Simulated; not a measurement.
# SiC (Moissanite 3C, F-43m) under uniaxial strain along [110], part 2 of 3

Aim: how do the optical modes of SiC (Moissanite 3C, F-43m) shift and split under this strain?

DFT PBE, scalar-relativistic, plane waves, PAW; PAW set soft_1.

So far. Step 3 (Tight relaxation): The forces vanish by symmetry and the pressure is 0.000 GPa, within the tolerances set. The cell now holds 10.50 Å³/atom.

### 4. Modes at rest

The modes at rest are the reference of the series, and the response to a field gives the dielectric tensor and the Born charges.

input.yaml

```yaml
crystal:
  lattice:
    - [0.0, 2.1898563756, 2.1898563756]
    - [2.1898563756, 0.0, 2.1898563756]
    - [2.1898563756, 2.1898563756, 0.0]
  atoms:
    - { symbol: C, position: [0.75, 0.75, 0.75] }
    - { symbol: Si, position: [0.0, 0.0, 0.0] }
kpoints:
  mp_grid: { grid: [12, 12, 12] }
hamiltonian:
  xc: pbe
  pseudopotentials: { kind: paw, paw: { folder: soft_1 } }
scf:
  occupations: { method: fixed }
output:
  eigenvalues: true
phonons:
  method: dfpt
  dielectric: true
  rigid_motions: translations
```

Run with:

```sh
$ dft run input.yaml --threads 4 --pin off --max-ram 10240MiB --backend cpu --events-out ev --progress --plain --runs-dir out
```

Numbers of over 12 decimals in the logs are rounded to 6 here.

Output:

```text
[...]
Crystal: 2 atoms, lattice volume = 21.003 Å³
Basis set: ecut = 420 eV, 411 PW (Γ), exchange–correlation on 48×48×48 points (8 copies of the dense FFT grid, shifted against one another)
Bands: 8, of which v1, the nominal top of the filled ones, is band 4 counted from 1 (3 counted from 0)
Symmetry: 24 space group operations
k-points: 280 of 1728 (irreducible under 4 space group operations, time reversal used)
[...]
SCF iter   1: F=—  HF=-888.619143 eV  |F-HF|=—  |Δ(HF+E_count)|=         —  Δρ=1.35e-1  dr2=4.75e0  ethr=3.10e-3  ⟨swp⟩=4.5  Hψ=15544  notcnv=0  defer=259
[...]
SCF iter   8: F=-887.162946 eV  HF=-887.162946 eV  |F-HF|=1.02e-12  |Δ(HF+E_count)|=   1.02e-9  Δρ=5.39e-7  dr2=3.17e-11  ethr=1.25e-12  ⟨swp⟩=6.5  Hψ=16363  notcnv=0
SCF 1 converged in 8 iterations: F = -887.162946 eV  dr2 = 3.17e-11
[...]
NSCF: frozen V_eff on 1 k-points
DFPT response loops at Γ: preconditioner auto → none (the input reference at scf.mixing.eps_inf says where Resta's filter doesn't serve); β = 0.50; Broyden in place of MSR1
── the response to a field inside a basis, on 12×12×12 k-points: an SCF that follows is theirs, and a resumed run solves both again ──
Bands: 5, of which v1, the nominal top of the filled ones, is band 4 counted from 1 (3 counted from 0)
k-points: 182 of 1728 (irreducible under 6 space group operations, time reversal used)
[...]
Eigensolver: Dense (182 Hₖ)
SCF iter   1: F=—  HF=-887.163331 eV  |F-HF|=—  |Δ(HF+E_count)|=         —  Δρ=1.78e-4  dr2=8.97e-7  ethr=1.00e-1
[...]
SCF iter   3: F=-887.163334 eV  HF=-887.163334 eV  |F-HF|=3.71e-8  |Δ(HF+E_count)|=   7.86e-7  Δρ=1.91e-5  dr2=6.17e-8  ethr=3.00e-9
SCF 1 converged in 3 iterations: F = -887.163334 eV  dr2 = 6.17e-8
[...]
SCF converged after 8 iterations
Free energy (F): -887.162946 eV
[...]
Internal energy: -887.162946 eV  (E = F + TS)
E sigma→0 (E₀):  -887.162946 eV
Fermi energy:    9.294493 eV
[...]
--- Band table (eV; the first three rows and the last of 280) ---
[...]
--- Phonons (Γ-DFPT): 2 representative perturbations + reference, on 280 of 1728 k-points (Σ response iterations 6) ---
  k mesh reduced under 4 symmetry operations, with k and −k counted as one. Each operation leaves every solved perturbation unchanged. A smaller set is not considered because the run solves the response to a homogeneous field
  ASR residual: 2.588e-4 → 0.000e0 eV/Å²; symmetrization residual: 3.162e-7 eV/Å²
  ASR residual per site (eV/Å²): 2.59e-4 1.46e-4
  Γ frequencies (cm⁻¹): 0.00 0.00 0.00 774.91 774.91 774.91
  ε∞ (high-frequency dielectric tensor):
        7.001050    -0.000000     0.000000
       -0.000000     7.001050     0.000000
        0.000000     0.000000     7.001050
  ε⁰ (static dielectric tensor: ions relaxed, cell fixed):
       10.387850    -0.000000    -0.000000
       -0.000000    10.387850     0.000000
       -0.000000     0.000000    10.387850
  ε⁰ − ε∞ (ionic part):
        3.386800    -0.000000    -0.000000
       -0.000000     3.386800     0.000000
       -0.000000     0.000000     3.386800
  softest optical mode at Γ: 774.91 cm⁻¹; the repairs (sum rule, projections) moved no ω² at Γ by more than (2.43 cm⁻¹)²
  Born effective charges Z* (e; rows j = field, columns β = displacement):
    site 0:
        -2.70241    0.00000    0.00000
        -0.00000   -2.70241   -0.00000
         0.00000   -0.00000   -2.70241
    site 1:
         2.70241   -0.00000   -0.00000
         0.00000    2.70241    0.00000
        -0.00000    0.00000    2.70241
  Z* charge neutrality: 6.681e-4 e pre-enforcement
  solved inside a basis spanned on kpoints, on 12×12×12 k-points, its susceptibility summed on 16×16×16: ε∞ is read to err by 2.0e-2, Z* by 9.2e-3 e (field_mesh: kpoints solves on kpoints); Z* is corrected for what the basis lacks
  optical modes at Γ without the LO–TO term, one row a degenerate level:
      ω (cm⁻¹)  modes    IR ((D/Å)²/amu)
        774.91      3            60.0804
  optical modes at Γ + LO–TO along q̂ = [1.0000, 0.0000, 0.0000]:
      ω (cm⁻¹)  modes    IR ((D/Å)²/amu)
        774.91      2            40.0536
        943.92      1            20.0268
  optical modes at Γ + LO–TO along q̂ = [0.0000, 1.0000, 0.0000]:
      ω (cm⁻¹)  modes    IR ((D/Å)²/amu)
        774.91      2            40.0536
        943.92      1            20.0268
  optical modes at Γ + LO–TO along q̂ = [0.0000, 0.0000, 1.0000]:
      ω (cm⁻¹)  modes    IR ((D/Å)²/amu)
        774.91      2            40.0536
        943.92      1            20.0268
```

Elapsed: 8.6 s, on 4 threads of Arm Neoverse V2, shared host; peak memory 0.51 GiB; 31 s of CPU time.

Numbers from this step:

| Quantity | Value |
| --- | --- |
| sum-rule residual before enforcement | 2.59e-4 eV/Å² |
| miss of the charge sum rule | 6.68e-4 e |
| estimated error of the dielectric tensor | 0.01971 |
| estimated error of the Born charges | 0.009189 e |
| point group | -43m |
| highest optical mode at the zone centre (no LO-TO term) | 774.9 cm⁻¹ |
| lowest optical zone-centre mode | 774.9 cm⁻¹ |
| mean high-frequency dielectric constant | 7.001 |
| largest Born charge (third of the trace) | -2.702 e |
| mean static dielectric constant | 10.39 |
| top of the zone-centre spectrum with the field | 943.9 cm⁻¹ |

Without the LO-TO term. Patterns of degenerate modes are one choice out of their space. The modes at Γ (shares of kinetic energy by element, %):

| mode | frequency (cm⁻¹) | symmetry | C % | Si % |
| --- | --- | --- | --- | --- |
| 1 | 0.0 | acoustic | 30 | 70 |
| 2 | 0.0 | acoustic | 30 | 70 |
| 3 | 0.0 | acoustic | 30 | 70 |
| 4 | 774.9 | T2 | 70 | 30 |
| 5 | 774.9 | T2 | 70 | 30 |
| 6 | 774.9 | T2 | 70 | 30 |

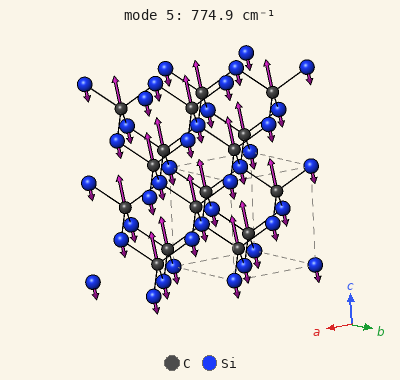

Displacement patterns of mode 5 at Γ; arrows are exaggerated. Bonds to atoms that aren't drawn are left out. 2×1×2 conventional cells are drawn. Some periodic images of atoms are drawn too.

Optical modes at the zone centre, without and with the macroscopic field of the longitudinal modes; each column is sorted by frequency, so a row need not hold one and the same mode. Modes with and without the field, by row:

| rank among optical modes | no field (cm⁻¹) | q along (1, 0, 0) (cm⁻¹) |
| --- | --- | --- |
| 1 | 774.9 | 774.9 |
| 2 | 774.9 | 774.9 |
| 3 | 774.9 | 943.9 |

Born charge (rows field, columns displacement) (e), principal values of the symmetric part by kind of site:

| atom | atoms with these values | low | middle | high | mean |
| --- | --- | --- | --- | --- | --- |
| C1 | 1 | -2.70 | -2.70 | -2.70 | -2.70 |
| Si2 | 1 | 2.70 | 2.70 | 2.70 | 2.70 |

In full for C1:

```
-2.70  0.00  0.00
 0.00 -2.70  0.00
 0.00  0.00 -2.70
```

High-frequency dielectric tensor:

```
7.00 0.00 0.00
0.00 7.00 0.00
0.00 0.00 7.00
```

Static dielectric tensor (ions relaxed, fixed cell):

```
10.39  0.00  0.00
 0.00 10.39  0.00
 0.00  0.00 10.39
```

Transverse modes. Lines of the infrared spectrum (strongest = 100):

| position (cm⁻¹) | label | relative intensity |
| --- | --- | --- |
| 775 | T2 | 100 |

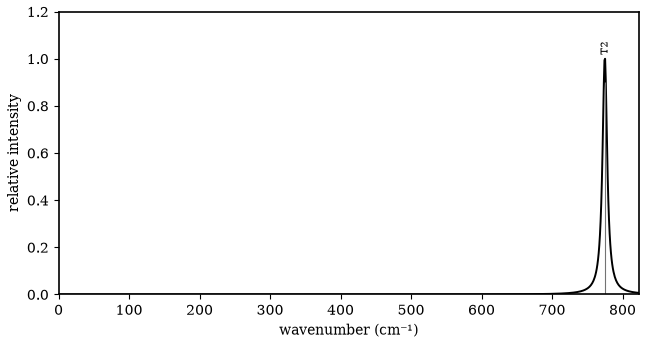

The infrared spectrum, broadened with Lorentzians of width 8 cm⁻¹; bars mark the lines.

Before it was imposed, the acoustic sum rule was missed by 2.6e-4 eV/Å² and the charge sum rule by 6.7e-4 e. Small misses are needed for a sound result but don't prove that mesh and cutoff are converged. The lowest optical mode is real, 775 cm⁻¹.

### 5. Relaxation of a member: uniaxial strain of +4 % along [110]

The cell takes a uniaxial strain of +4 % along [110]. The strained length and the angles are held, while the rest of the cell and the atoms relax.

input.yaml

```yaml
crystal:
  lattice:
    - [0.0419350271, 2.2355156036, 2.1663511901]
    - [2.2355156036, 0.0419350271, 2.1663511901]
    - [2.2774506308, 2.2774506308, 1.0e-10]
  atoms:
    - { symbol: C, position: [0.7511953818, 0.7511953818, 0.7488046182] }
    - { symbol: Si, position: [-0.0011953818, -0.0011953818, 0.0011953818] }
  conventional_axes: [[0, 0, 1], [1, -1, 0], [1, 1, -1]]
kpoints:
  mp_grid: { grid: [12, 12, 12] }
hamiltonian:
  xc: pbe
  pseudopotentials: { kind: paw, paw: { folder: soft_1 } }
scf:
  occupations: { method: gaussian, width: 0.02 }
output:
  forces: true
  stress: true
  eigenvalues: true
relax:
  adjacent_minimum: "off"
  f_tol: 0.001
  max_steps: 60
  cell: { stress_tol: 0.01, fix: [a, angles] }
```

Output:

```text
[...]
Crystal: 2 atoms, lattice volume = 21.645 Å³
Basis set: ecut = 420 eV, 419 PW (Γ), exchange–correlation on 48×48×48 points (8 copies of the dense FFT grid, shifted against one another)
Bands: 8, of which v1, the nominal top of the filled ones, is band 4 counted from 1 (3 counted from 0)
Symmetry: 4 space group operations
[...]
k-points: 280 of 1728 (time reversal used)
[...]
--- Band table (eV; the first three rows and the last of 280) ---
[...]
--- Relaxed structure (4 steps of the walk, 4 accepted, 1 SCFs on fresh bases) ---
[...]
cell:  # Å, volume = 21.5773 Å³
    - [0.041315, 2.236136, 2.158340]
    - [2.236136, 0.041315, 2.158340]
    - [2.2774506308, 2.2774506308, 1.0256447604444686e-10]
  atoms:
    - { symbol: C, position: [0.751541, 0.751541, 0.748459] }
    - { symbol: Si, position: [-0.00154066, -0.00154066, 0.00154066] }
[key lines of the parts left out:]
SCF converged after 5 iterations
Free energy (F): -887.119307 eV
Fermi energy:    9.601399 eV
P = ⅓ Tr σ = -5.3928 GPa (-53.928 kbar)
```

Elapsed: 6.7 s, on 4 threads; peak memory 0.38 GiB; 25 s of CPU time.

Relaxation path:

| step | energy less that of the first step (eV) | largest force component (eV/Å) | pressure (GPa) | volume (Å³) |
| --- | --- | --- | --- | --- |
| 1 | 0.0000 | 0.0499 | -5.93 | 21.65 |
| 2 | -0.0003 | 0.0366 | -5.56 | 21.60 |
| 3 | -0.0004 | 0.0053 | -5.36 | 21.57 |
| 4 | -0.0004 | 0.0001 | -5.39 | 21.58 |
| 5* | -0.0004 | 0.0001 | -5.39 | 21.58 |

Relaxation steps marked * repeat the geometry before them on a plane-wave basis chosen anew for their cell, so energy and pressure can jump there.

The run keeps the 4 symmetry operations that it works with, so distortions that break them were not tested.

| conventional cell, symmetrised | before | after | change |
| --- | --- | --- | --- |
| a (Å) | 3.102 | 3.104 | +0.1 % |
| b (Å) | 3.221 | 3.221 | +0.0 % |
| c (Å) | 4.333 | 4.317 | -0.4 % |
| volume (Å³/atom) | 10.82 | 10.79 | -0.3 % |

The relaxed structure:

```cif
data_structure
_symmetry_space_group_name_H-M 'P 1'
_symmetry_Int_Tables_number 1
_cell_length_a 3.1081
_cell_length_b 3.1081
_cell_length_c 3.2208
_cell_angle_alpha 58.793
_cell_angle_beta 58.793
_cell_angle_gamma 59.911
_cell_volume 21.58
loop_
_atom_site_label
_atom_site_type_symbol
_atom_site_fract_x
_atom_site_fract_y
_atom_site_fract_z
_atom_site_occupancy
C1 C 0.75154 0.75154 0.74846 1
Si2 Si 0.99846 0.99846 0.00154 1
```

Numbers from this step:

* pressure: -5.393 GPa
* gap on the k-mesh: 0.9924 eV
* volume per atom: 10.79 Å³

The largest force component left is 0.15 meV/Å.

### 6. Modes of this member: uniaxial strain of +4 % along [110]

The zone-centre modes follow for uniaxial strain of +4 % along [110].

input.yaml, the sections that differ from step 5:

```yaml
crystal:
  lattice:
    - [0.0413150806, 2.2361355501, 2.1583395188]
    - [2.2361355501, 0.0413150806, 2.1583395188]
    - [2.2774506308, 2.2774506308, 1.0e-10]
  atoms:
    - { symbol: C, position: [0.7515406552, 0.7515406552, 0.7484593448] }
    - { symbol: Si, position: [-0.0015406552, -0.0015406552, 0.0015406552] }
scf:
  occupations: { method: fixed }
output:
  eigenvalues: true
phonons:
  method: dfpt
# kpoints, hamiltonian: as in step 5
# relax: removed
```

Output:

```text
zone centre: on kpoints.mp_grid the ground state, and the responses unless they are solved on pairs of k-points, stand on 476 of the mesh's 1728 k-points, reduced under 2 symmetry operations, with k and −k counted as one. Each operation leaves every solved displacement unchanged or reverses it
[...]
Crystal: 2 atoms, lattice volume = 21.577 Å³
Basis set: ecut = 420 eV, 419 PW (Γ), exchange–correlation on 48×48×48 points (8 copies of the dense FFT grid, shifted against one another)
Bands: 8, of which v1, the nominal top of the filled ones, is band 4 counted from 1 (3 counted from 0)
Symmetry: 4 space group operations
k-points: 476 of 1728 (irreducible under 2 space group operations, time reversal used)
[...]
SCF iter   1: F=—  HF=-888.506895 eV  |F-HF|=—  |Δ(HF+E_count)|=         —  Δρ=1.30e-1  dr2=4.60e0  ethr=3.10e-3  ⟨swp⟩=4.6  Hψ=26489  notcnv=0  defer=557
[...]
SCF iter   9: F=-887.119307 eV  HF=-887.119307 eV  |F-HF|=2.27e-12  |Δ(HF+E_count)|=  1.72e-10  Δρ=1.17e-7  dr2=1.78e-12  ethr=1.25e-12  ⟨swp⟩=7.5  Hψ=24145  notcnv=0
SCF 1 converged in 9 iterations: F = -887.119307 eV  dr2 = 1.78e-12
[...]
SCF converged after 9 iterations
Free energy (F): -887.119307 eV
[...]
Internal energy: -887.119307 eV  (E = F + TS)
E sigma→0 (E₀):  -887.119307 eV
Fermi energy:    9.105185 eV
[...]
--- Band table (eV; the first three rows and the last of 476) ---
[...]
ASR residual: 4.633e-5 → 0.000e0 eV/Å²; symmetrization residual: 5.681e-7 eV/Å²
  ASR residual per site (eV/Å²): 4.63e-5 3.08e-5
  Γ frequencies (cm⁻¹): 0.00 0.00 0.00 723.25 748.66 777.11
  non-analytic LO–TO correction: not included (Born effective charges unavailable; polar crystals: no LO–TO splitting at Γ)
```

It took 7.1 s on 4 threads; peak memory 0.49 GiB.

This step gave:

* sum-rule residual before enforcement: 4.63e-5 eV/Å²
* point group: mm2
* highest optical mode at the zone centre (no LO-TO term): 777.1 cm⁻¹
* lowest optical zone-centre mode: 723.2 cm⁻¹

Without the LO-TO term. Patterns of degenerate modes are one choice out of their space. Modes at Γ, with each element's share of the kinetic energy:

| mode | frequency (cm⁻¹) | symmetry | C % | Si % |
| --- | --- | --- | --- | --- |
| 1 | 0.0 | acoustic | 30 | 70 |
| 2 | 0.0 | acoustic | 30 | 70 |
| 3 | 0.0 | acoustic | 30 | 70 |
| 4 | 723.2 | B2 | 70 | 30 |
| 5 | 748.7 | A1 | 70 | 30 |
| 6 | 777.1 | B1 | 70 | 30 |

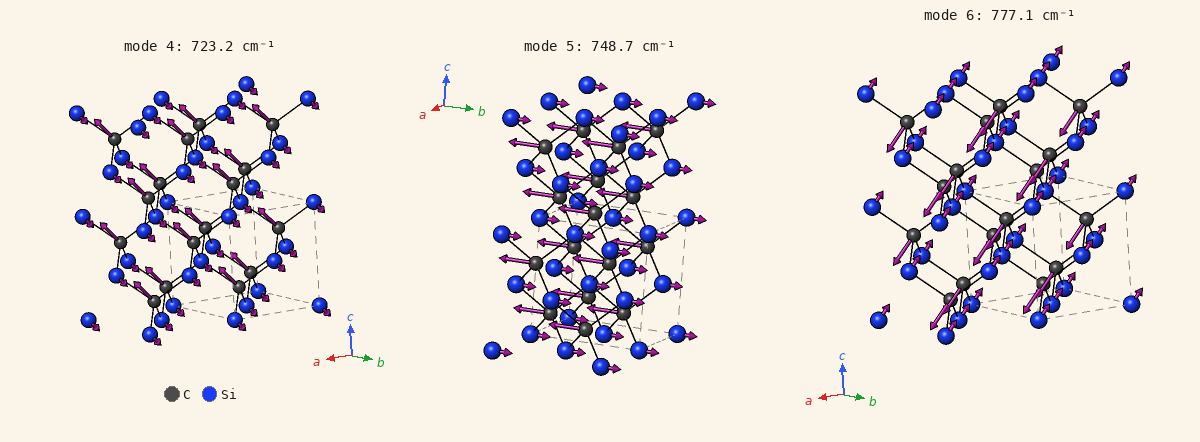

Displacement patterns of modes 4, 5 and 6 at Γ; arrows are exaggerated. Bonds to atoms that aren't drawn are left out. 2×1×2 conventional cells are drawn. Some periodic images of atoms are drawn too.

Without the LO-TO term the lowest optical mode is real, 723 cm⁻¹, and the highest lies at 777.1 cm⁻¹.

### 7. Relaxation of a member: uniaxial strain of -4 % along [110]

The cell takes a uniaxial strain of -4 % along [110]. The strained length and the angles are held, while the rest of the cell and the atoms relax.

input.yaml

```yaml
crystal:
  lattice:
    - [-0.0418755401, 2.1441376606, 2.2124965604]
    - [2.1441376606, -0.0418755401, 2.2124965604]
    - [2.1022621204, 2.1022621204, 0.0]
  atoms:
    - { symbol: C, position: [0.7485648807, 0.7485648807, 0.7514351193] }
    - { symbol: Si, position: [0.0014351193, 0.0014351193, -0.0014351193] }
  conventional_axes: [[0, 0, 1], [1, -1, 0], [1, 1, -1]]
kpoints:
  mp_grid: { grid: [12, 12, 12] }
hamiltonian:
  xc: pbe
  pseudopotentials: { kind: paw, paw: { folder: soft_1 } }
scf:
  occupations: { method: gaussian, width: 0.02 }
output:
  forces: true
  stress: true
  eigenvalues: true
relax:
  adjacent_minimum: "off"
  f_tol: 0.001
  max_steps: 60
  cell: { stress_tol: 0.01, fix: [a, angles] }
```

Output:

```text
[...]
Crystal: 2 atoms, lattice volume = 20.335 Å³
Basis set: ecut = 420 eV, 395 PW (Γ), exchange–correlation on 48×48×40 points (8 copies of the dense FFT grid, shifted against one another)
Bands: 8, of which v1, the nominal top of the filled ones, is band 4 counted from 1 (3 counted from 0)
Symmetry: 4 space group operations
[...]
k-points: 280 of 1728 (time reversal used)
[...]
--- Band table (eV; the first three rows and the last of 280) ---
[...]
--- Relaxed structure (6 steps of the walk, 6 accepted, 2 SCFs on fresh bases) ---
[...]
cell:  # Å, volume = 20.3914 Å³
    - [-0.041234, 2.143496, 2.219894]
    - [2.143496, -0.041234, 2.219894]
    - [2.1022621204, 2.1022621204, -4.750888746473181e-11]
  atoms:
    - { symbol: C, position: [0.748038, 0.748038, 0.751962] }
    - { symbol: Si, position: [0.00196211, 0.00196211, -0.00196211] }
[key lines of the parts left out:]
SCF converged after 6 iterations
Free energy (F): -887.111752 eV
Fermi energy:    10.448874 eV
P = ⅓ Tr σ = 6.6904 GPa (66.904 kbar)
```

Run time: 10 s. Hardware: 4 threads; peak memory 0.37 GiB.

(Part 2 of 3 ends here.)

[Logs are printed without paths, hosts, clocks, repeated set-up lines and the standing remarks that a program may print on its own settings, such as how far it seeks lower states.]

[Hosts, paths, dates, database ids (printed as entryN), source tags and the programs' standing remarks are cut or masked in the printed files.]
